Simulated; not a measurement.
**C2H (doublet): one geometry, many settings at distance C1–C2 = 2.187 Å**

Aim: run C2H (doublet) at one geometry under a spread of methods and options, and see what each costs and gives.

Method: the settings change from run to run; program: unnamed code, Gaussian basis.

31 further runs of the same task are left out: 5 for a known fault of the program, 22 that didn't finish, 4 set aside as unsound or not needed. Runs told in other sessions of the task aren't counted.

### 1 The geometry

The geometry derives from a PBE0/def2-TZVP stationary point (not a proven minimum). One bond is set to the value named and the two fragments are kept rigid.

3 atoms, charge 0, spin multiplicity 2.

Atoms are counted from 1 here; the program's logs count them from 0.

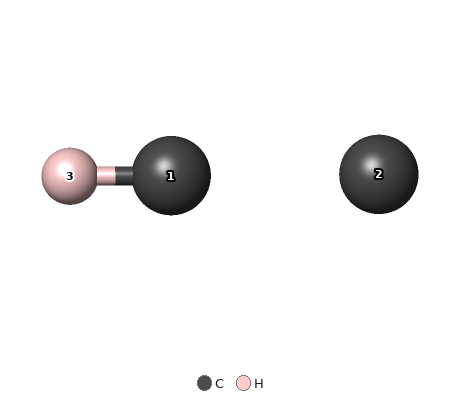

The geometry (carbon dark grey, hydrogen pink); atoms are numbered from 1 in the order of the file.

Coordinates:

```tsv
atom	x (Å)	y (Å)	z (Å)
C1	0.0000	0.0000	0.3737
C2	0.0000	0.0000	-1.8133
H3	0.0000	0.0000	1.4397
```

### 2 CASCI(1,4)/6-31G

File in.yaml:

```yaml
crystal:
  periodic: [false, false, false]
  atoms:
    - {symbol: C, position_ang: [0.000000, 0.000000, 0.373661]}
    - {symbol: C, position_ang: [0.000000, 0.000000, -1.813339]}
    - {symbol: H, position_ang: [0.000000, 0.000000, 1.439678]}
basis:
  gaussian: {orbitals: 6-31G}
magnetization: {spin_polarized: false, initial_magnetization: 1}
correlation: {active_space: {window: {electrons: 1, orbitals: 4}, fixed_orbitals: true}}
accuracy: high
output: {forces: true}
```

Command:

```bash
$ dft run in.yaml --threads 1 --pin off --events-out ev --progress --plain --max-ram 2393MiB
```

What it wrote:

```text
Functional definition: HF
  name "HF"
  cite "Fock, Z. Phys. 61, 126 (1930) doi:10.1007/BF01340294"
  parent pbe
  exchange = exact_x
  correlation = 0
465 factors; integrals over basis functions are off by at most 3.1e-9 eV
mean field evaluation 1: about -2059.3025 eV, gradient 2.5e1 eV
mean field evaluation 2: about -2059.3031 eV, gradient 2.5e1 eV
mean field evaluation 4: about -2062.2174 eV, gradient 6.6e0 eV
mean field evaluation 8: about -2062.4954 eV, gradient 4.2e0 eV
mean field evaluation 16: about -2063.9313 eV, gradient 4.0e-4 eV
mean field evaluation 32: about -2064.3551 eV, gradient 2.4e-8 eV
mean field evaluation 64: about -2058.3684 eV, gradient 2.9e1 eV
mean field evaluation 96: about -2064.2859 eV, gradient 2.1e0 eV
mean field evaluation 128: about -2064.3510 eV, gradient 6.2e-1 eV
mean field evaluation 160: about -2063.3922 eV, gradient 7.0e0 eV
mean field evaluation 192: about -2059.3023 eV, gradient 2.5e1 eV
mean field -2064.35511694 eV, -75.8636512773 hartree, gradient 2.4e-8 eV, S^2 0.750000; 19 other end points of the search recorded, 0 dependent functions left out
reference -2064.35511694 eV, -75.8636512773 hartree; 7, 6 occupied and 13, 14 virtual orbitals, 465 factors
state -2064.35511694 eV, -75.8636512773 hartree
the calculation of the forces begins
Total energy: -2064.35511694 eV, -75.8636512773 hartree
Atom 0 at     0.000000     0.000000     0.373661 Å, force     0.000000     0.000000    -3.515341 eV/Å
Atom 1 at     0.000000     0.000000    -1.813339 Å, force    -0.000000    -0.000000     2.186279 eV/Å
Atom 2 at     0.000000     0.000000     1.439678 Å, force     0.000000    -0.000000     1.329062 eV/Å
Dipole moment:     0.000000     0.000000     0.574169 e Å
```

Wall time 0.57 s (1 thread of Arm Neoverse V1, shared host).

From the report: 2 determinants; active occupations 1.00, 0.00, 0.00, 0.00. With so small a space the active step adds no correlation: the energy is the mean field's.

### 3 CASSCF(1,2)/def2-mTZVP

File in.yaml:

```yaml
crystal:
  periodic: [false, false, false]
  atoms:
    - {symbol: C, position_ang: [0.000000, 0.000000, 0.373661]}
    - {symbol: C, position_ang: [0.000000, 0.000000, -1.813339]}
    - {symbol: H, position_ang: [0.000000, 0.000000, 1.439678]}
basis:
  gaussian: {orbitals: def2-mTZVP}
magnetization: {spin_polarized: false, initial_magnetization: 1}
hamiltonian: {pseudopotentials: {relativity: scalar}}
correlation: {active_space: {window: {electrons: 1, orbitals: 2}}}
accuracy: high
```

The command is unchanged.

What it wrote (excerpt; [...] marks lines left out):

```text
Functional definition: HF
  name "HF"
  cite "Fock, Z. Phys. 61, 126 (1930) doi:10.1007/BF01340294"
  parent pbe
[...]
730 factors; integrals over basis functions are off by at most 3.2e-9 eV
[...]
mean field -2066.13012494 eV, -75.9288816181 hartree, gradient 2.4e-8 eV, S^2 0.750000; 19 other end points of the search recorded, 0 dependent functions left out
reference -2066.13012494 eV, -75.9288816181 hartree; 7, 6 occupied and 34, 35 virtual orbitals, 730 factors
state -2066.13012494 eV, -75.9288816181 hartree
Total energy: -2066.13012494 eV, -75.9288816181 hartree
Relativity: scalar
```

It took 6 s on 1 thread of Arm Neoverse V1, shared host.

From the report: 2 determinants; active occupations 1.00, 0.00. With so small a space the active step adds no correlation: the energy is the mean field's.

### 4 CISDT/6-31G

File in.yaml:

```yaml
crystal:
  periodic: [false, false, false]
  atoms:
    - {symbol: C, position_ang: [0.000000, 0.000000, 0.373661]}
    - {symbol: C, position_ang: [0.000000, 0.000000, -1.813339]}
    - {symbol: H, position_ang: [0.000000, 0.000000, 1.439678]}
basis:
  gaussian: {orbitals: 6-31G}
magnetization: {spin_polarized: false, initial_magnetization: 1}
correlation: {active_space: {ras: {orbitals: [4, 1, 13], electrons: 9, max_holes: 3, max_particles: 3}, fixed_orbitals: true}}
output: {forces: true}
```

Same command.

What it wrote (excerpt; [...] marks lines left out):

```text
Functional definition: HF
  name "HF"
  cite "Fock, Z. Phys. 61, 126 (1930) doi:10.1007/BF01340294"
  parent pbe
[...]
286 factors; integrals over basis functions are off by at most 2.8e-4 eV
[...]
mean field -2064.35508078 eV, -75.8636499485 hartree, gradient 2.6e-6 eV, S^2 0.750000; 19 other end points of the search recorded, 0 dependent functions left out
reference -2064.35508078 eV, -75.8636499485 hartree; 7, 6 occupied and 13, 14 virtual orbitals, 286 factors
state -2069.82176387 eV, -76.0645468465 hartree
[...]
Total energy: -2069.82176387 eV, -76.0645468465 hartree
Atom 0 at     0.000000     0.000000     0.373661 Å, force     0.000000    -0.000000    -5.429707 eV/Å
Atom 1 at     0.000000     0.000000    -1.813339 Å, force     0.000000    -0.000000     3.763105 eV/Å
Atom 2 at     0.000000     0.000000     1.439678 Å, force    -0.000000     0.000000     1.666602 eV/Å
Dipole moment:     0.000000    -0.000000     0.436213 e Å
```

Run time: 3.7 s. Hardware: 1 thread of Arm Neoverse V1, shared host.

From the report: 29,126 determinants.

### 5 CASSCF(3,2)/cc-pVDZ

File in.yaml:

```yaml
crystal:
  periodic: [false, false, false]
  atoms:
    - {symbol: C, position_ang: [0.000000, 0.000000, 0.373661]}
    - {symbol: C, position_ang: [0.000000, 0.000000, -1.813339]}
    - {symbol: H, position_ang: [0.000000, 0.000000, 1.439678]}
basis:
  gaussian: {orbitals: cc-pVDZ, fitting: {mean_field: def2-universal-jkfit}}
magnetization: {spin_polarized: false, initial_magnetization: 1}
correlation: {active_space: {window: {electrons: 3, orbitals: 2}}}
accuracy: high
scf: {lower_state_search: off}
```

The command is unchanged.

What it wrote:

```text
Functional definition: HF
  name "HF"
  cite "Fock, Z. Phys. 61, 126 (1930) doi:10.1007/BF01340294"
  parent pbe
  exchange = exact_x
  correlation = 0
these checks for a lower state are left out or cut short: stability, starts, cluster_reference, orbital_swaps, neighbouring_geometries, increment
168 factors; integrals over basis functions are off by at most 2.6e-1 eV
mean field evaluation 1: about -2059.2958 eV, gradient 2.8e1 eV
mean field evaluation 2: about -2044.3136 eV, gradient 7.4e1 eV
mean field evaluation 4: about -2063.0697 eV, gradient 7.0e0 eV
mean field evaluation 8: about -2063.2538 eV, gradient 1.7e0 eV
mean field -2064.58086055 eV, -75.8719472021 hartree, gradient 1.5e-8 eV, S^2 0.750000; 0 other end points of the search recorded, 0 dependent functions left out
reference -2064.58086055 eV, -75.8719472021 hartree; 7, 6 occupied and 26, 27 virtual orbitals, 168 factors
state -2064.58086055 eV, -75.8719472021 hartree
Total energy: -2064.58086055 eV, -75.8719472021 hartree
Checks for a lower state left out: stability, starts, cluster_reference, orbital_swaps, neighbouring_geometries, increment
```

Run time: 0.09 s. Hardware: 1 thread of Arm Neoverse V1, shared host.

From the report: 2 determinants; active occupations 2.00, 1.00. With so small a space the active step adds no correlation: the energy is the mean field's.

### 6 CASCI(3,6)/6-31G

File in.yaml:

```yaml
crystal:
  periodic: [false, false, false]
  atoms:
    - {symbol: C, position_ang: [0.000000, 0.000000, 0.373661]}
    - {symbol: C, position_ang: [0.000000, 0.000000, -1.813339]}
    - {symbol: H, position_ang: [0.000000, 0.000000, 1.439678]}
basis:
  gaussian: {orbitals: 6-31G}
magnetization: {spin_polarized: false, initial_magnetization: 1}
correlation: {active_space: {window: {electrons: 3, orbitals: 6}, fixed_orbitals: true, states: [{multiplicity: 2, weights: [0.5, 1]}, {multiplicity: 4, weights: [1]}], root: 0}}
output: {forces: true}
```

Same command.

What it wrote (excerpt; [...] marks lines left out):

```text
Functional definition: HF
  name "HF"
  cite "Fock, Z. Phys. 61, 126 (1930) doi:10.1007/BF01340294"
  parent pbe
[...]
442 factors; integrals over basis functions are off by at most 5.4e-8 eV
[...]
mean field -2064.35511692 eV, -75.8636512766 hartree, gradient 2.5e-6 eV, S^2 0.750000; 19 other end points of the search recorded, 0 dependent functions left out
reference -2064.35511692 eV, -75.8636512766 hartree; 7, 6 occupied and 13, 14 virtual orbitals, 442 factors
state -2066.02223977 eV, -75.9249169115 hartree
state -2065.55409297 eV, -75.9077128338 hartree
state -2065.70352086 eV, -75.9132042075 hartree
[...]
Total energy: -2066.02223977 eV, -75.9249169115 hartree
Atom 0 at     0.000000     0.000000     0.373661 Å, force     0.000000     0.000000    -3.069601 eV/Å
Atom 1 at     0.000000     0.000000    -1.813339 Å, force    -0.000000    -0.000000     1.680472 eV/Å
Atom 2 at     0.000000     0.000000     1.439678 Å, force    -0.000000     0.000000     1.389130 eV/Å
Dipole moment:    -0.000000    -0.000000     0.639981 e Å
```

Run time: 0.51 s. Hardware: 1 thread of Arm Neoverse V1, shared host.

From the report: 22 determinants; active occupations (of the averaged states) 1.13, 1.03, 0.57, 0.26, 0.00, 0.00.

### 7 NEVPT2(9,7)/def2-mTZVP

File in.yaml:

```yaml
crystal:
  periodic: [false, false, false]
  atoms:
    - {symbol: C, position_ang: [0.000000, 0.000000, 0.373661]}
    - {symbol: C, position_ang: [0.000000, 0.000000, -1.813339]}
    - {symbol: H, position_ang: [0.000000, 0.000000, 1.439678]}
basis:
  gaussian: {orbitals: def2-mTZVP}
magnetization: {spin_polarized: false, initial_magnetization: 1}
hamiltonian: {pseudopotentials: {relativity: none}}
correlation: {method: sc_nevpt2, electrons: valence, active_space: {window: {electrons: 9, orbitals: 7}, states: [{multiplicity: 2, weights: [0.5, 0.5, 1]}, {multiplicity: 4, weights: [1]}], root: 2}}
```

Launched as before.

What it wrote (excerpt; [...] marks lines left out):

```text
Functional definition: HF
  name "HF"
  cite "Fock, Z. Phys. 61, 126 (1930) doi:10.1007/BF01340294"
  parent pbe
[...]
675 factors; integrals over basis functions are off by at most 1.7e-7 eV
[...]
mean field -2065.34922643 eV, -75.9001841273 hartree, gradient 2.4e-6 eV, S^2 0.750000; 19 other end points of the search recorded, 0 dependent functions left out
reference -2065.34922643 eV, -75.9001841273 hartree; 7, 6 occupied and 34, 35 virtual orbitals, 675 factors
state -2067.79277333 eV, -75.9899828197 hartree
state -2067.57907395 eV, -75.9821295124 hartree
state -2067.16746384 eV, -75.9670031196 hartree
state -2067.79277333 eV, -75.9899828197 hartree; corrected -2071.40670050 eV, -76.1227921936 hartree
state -2067.57907395 eV, -75.9821295124 hartree; corrected -2071.25157539 eV, -76.1170914508 hartree
[...]
state -2068.10949960 eV, -76.0016222954 hartree
state -2066.48519389 eV, -75.9419301615 hartree
state -2066.33426743 eV, -75.9363837165 hartree
state -2068.10949960 eV, -76.0016222954 hartree; corrected -2071.69688681 eV, -76.1334563438 hartree
state -2066.48519389 eV, -75.9419301615 hartree; corrected -2070.24262631 eV, -76.0800132561 hartree
state -2066.33426743 eV, -75.9363837165 hartree; corrected -2070.01329858 eV, -76.0715856173 hartree
state -2067.65767114 eV, -75.9850179057 hartree
state -2067.65767114 eV, -75.9850179057 hartree; corrected -2071.21048798 eV, -76.1155815165 hartree
state -2067.79277333 eV, -75.9899828197 hartree; corrected -2071.40670050 eV, -76.1227921936 hartree
state -2067.57907395 eV, -75.9821295124 hartree; corrected -2071.25157539 eV, -76.1170914508 hartree
state -2067.16746384 eV, -75.9670031196 hartree; corrected -2070.65587225 eV, -76.0951997642 hartree
state -2067.51893967 eV, -75.9799196183 hartree; corrected -2071.05452169 eV, -76.1098498608 hartree
Total energy: -2070.65587225 eV, -76.0951997642 hartree
```

Run time: 19 s. Hardware: 1 thread of Arm Neoverse V1, shared host.

From the report: 735 determinants; active occupations (of the averaged states) 2.00, 1.99, 1.71, 1.14, 1.03, 0.70, 0.43.

### 8 CCSD on UHF/def2-SVPD

File in.yaml:

```yaml
crystal:
  periodic: [false, false, false]
  atoms:
    - {symbol: C, position_ang: [0.000000, 0.000000, 0.373661]}
    - {symbol: C, position_ang: [0.000000, 0.000000, -1.813339]}
    - {symbol: H, position_ang: [0.000000, 0.000000, 1.439678]}
basis:
  gaussian: {orbitals: def2-SVPD}
magnetization: {spin_polarized: true, initial_magnetization: 1}
hamiltonian: {pseudopotentials: {relativity: none}}
correlation: {method: ccsd, electrons: valence}
output: {forces: true}
```

Launched as before.

What it wrote (excerpt; [...] marks lines left out):

```text
Functional definition: HF
  name "HF"
  cite "Fock, Z. Phys. 61, 126 (1930) doi:10.1007/BF01340294"
  parent pbe
[...]
485 factors; integrals over basis functions are off by at most 1.3e-3 eV
[...]
mean field -2065.68701772 eV, -75.9125977284 hartree, gradient 2.4e-6 eV, S^2 2.337781; 18 other end points of the search recorded, 0 dependent functions left out
determinant -2065.68701772 eV, -75.9125977284 hartree, with singles and doubles -2070.76809741 eV, -76.0993239628 hartree
determinant -2065.17642924 eV, -75.8938339477 hartree, with singles and doubles -2070.50012415 eV, -76.0894761270 hartree
determinant -2065.15150843 eV, -75.8929181249 hartree, with singles and doubles -2070.55515443 eV, -76.0914984525 hartree
determinant -2065.03866722 eV, -75.8887712870 hartree, with singles and doubles -2069.43966937 eV, -76.0505051327 hartree
[...]
2 core orbitals not correlated: weight in the atoms' cores, before any rotation towards them, 1.000 or more for the frozen orbitals, at most 0.000 for the correlated occupied ones
reference -2065.68701772 eV, -75.9125977284 hartree; 5, 4 occupied and 41, 42 virtual orbitals, 485 factors
second order -3.69817035 eV of doubles, -0.00000000 eV of singles
cycle   1  -5.16698450 eV  change   -4.1e-7 eV  update   3.4e-6
[...]
cycle   9  -5.16697487 eV  change    3.1e-7 eV  update   1.6e-7
WARN: the results are in doubt because among natural orbitals full CI differs from the method by -0.137 eV
[...]
Total energy: -2070.85399260 eV, -76.1024805527 hartree
Atom 0 at     0.000000     0.000000     0.373661 Å, force     0.000000    -0.000000    -5.296800 eV/Å
Atom 1 at     0.000000     0.000000    -1.813339 Å, force    -0.000000    -0.000000     4.122665 eV/Å
Atom 2 at     0.000000     0.000000     1.439678 Å, force    -0.000000     0.000000     1.174135 eV/Å
Dipole moment:    -0.000000     0.000000     0.021824 e Å
In doubt: among natural orbitals full CI differs from the method by -0.137 eV
```

Wall time 12 s (1 thread of Arm Neoverse V1, shared host).

From the report: ⟨S²⟩ of the determinant 2.338 (pure doublet: 0.75); correlation -5.1670 eV; T1 0.075; largest double amplitude 0.09. The determinant of CCSD (⟨S²⟩ 2.34) is far from a pure spin state, so its energy mixes those of several spin states; that is harmless only where they are near-degenerate. The program marks this result as in doubt; its last lines say why.

### 9 CISD/6-31G

File in.yaml:

```yaml
crystal:
  periodic: [false, false, false]
  atoms:
    - {symbol: C, position_ang: [0.000000, 0.000000, 0.373661]}
    - {symbol: C, position_ang: [0.000000, 0.000000, -1.813339]}
    - {symbol: H, position_ang: [0.000000, 0.000000, 1.439678]}
basis:
  gaussian: {orbitals: 6-31G, fitting: {mean_field: def2-universal-jkfit}}
magnetization: {spin_polarized: false, initial_magnetization: 1}
hamiltonian: {pseudopotentials: {relativity: scalar}}
correlation: {active_space: {ras: {orbitals: [4, 1, 13], electrons: 9, max_holes: 2, max_particles: 2}, fixed_orbitals: true}}
```

The command is unchanged.

What it wrote (excerpt; [...] marks lines left out):

```text
Functional definition: HF
  name "HF"
  cite "Fock, Z. Phys. 61, 126 (1930) doi:10.1007/BF01340294"
  parent pbe
[...]
168 factors; integrals over basis functions are off by at most 4.0e-2 eV
[...]
mean field -2065.13375275 eV, -75.8922656155 hartree, gradient 4.5e-6 eV, S^2 0.750000; 18 other end points of the search recorded, 0 dependent functions left out
reference -2065.13375275 eV, -75.8922656155 hartree; 7, 6 occupied and 13, 14 virtual orbitals, 168 factors
state -2069.65977985 eV, -76.0585940436 hartree
Total energy: -2069.65977985 eV, -76.0585940436 hartree
Relativity: scalar
```

It took 0.81 s on 1 thread of Arm Neoverse V1, shared host.

From the report: 2,264 determinants.

### 10 All runs side by side

Where basis and cores are those of an earlier FCI/6-31G run (-2070.6128 eV), and the records show the same count of frozen orbitals and kind of state, the miss against it is given; a blank cell means that this couldn't be shown. † marks a result that the program doubts.

```tsv
level	correlated	functions	energy (eV)	from FCI (meV)	time
CASCI(1,4)/6-31G		20	-2064.3551	6257.7	0.57 s
CASSCF(1,2)/def2-mTZVP (relativity set)		41	-2066.1301		6 s
CISDT/6-31G	outside noble gas	20	-2069.8218	791.1	3.7 s
CASSCF(3,2)/cc-pVDZ		33	-2064.5809		0.09 s
CASCI(3,6)/6-31G (lowest root of an average)		20	-2066.0222		0.51 s
NEVPT2(9,7)/def2-mTZVP (excited root 2 of an average)	valence	41	-2070.6559		19 s
CCSD on UHF/def2-SVPD †	valence	48	-2070.8540		12 s
CISD/6-31G (relativity set)	outside noble gas	20	-2069.6598		0.81 s
```

### 11 Outcome

| quantity | value |
| --- | --- |
| runs | 8 |
| quickest | CASSCF(3,2)/cc-pVDZ, 0.09 s |
| slowest | NEVPT2(9,7)/def2-mTZVP (excited root 2 of an average), 19 s |

What this shows: Total energies in different bases, with other cores or another treatment of relativity can't be set against each other. NEVPT2(9,7)/def2-mTZVP (excited root 2 of an average) took 211 times as long as CASSCF(3,2)/cc-pVDZ; the jobs differ in more than the method. Hartree-Fock, CASSCF and CASCI lack dynamic correlation by design.
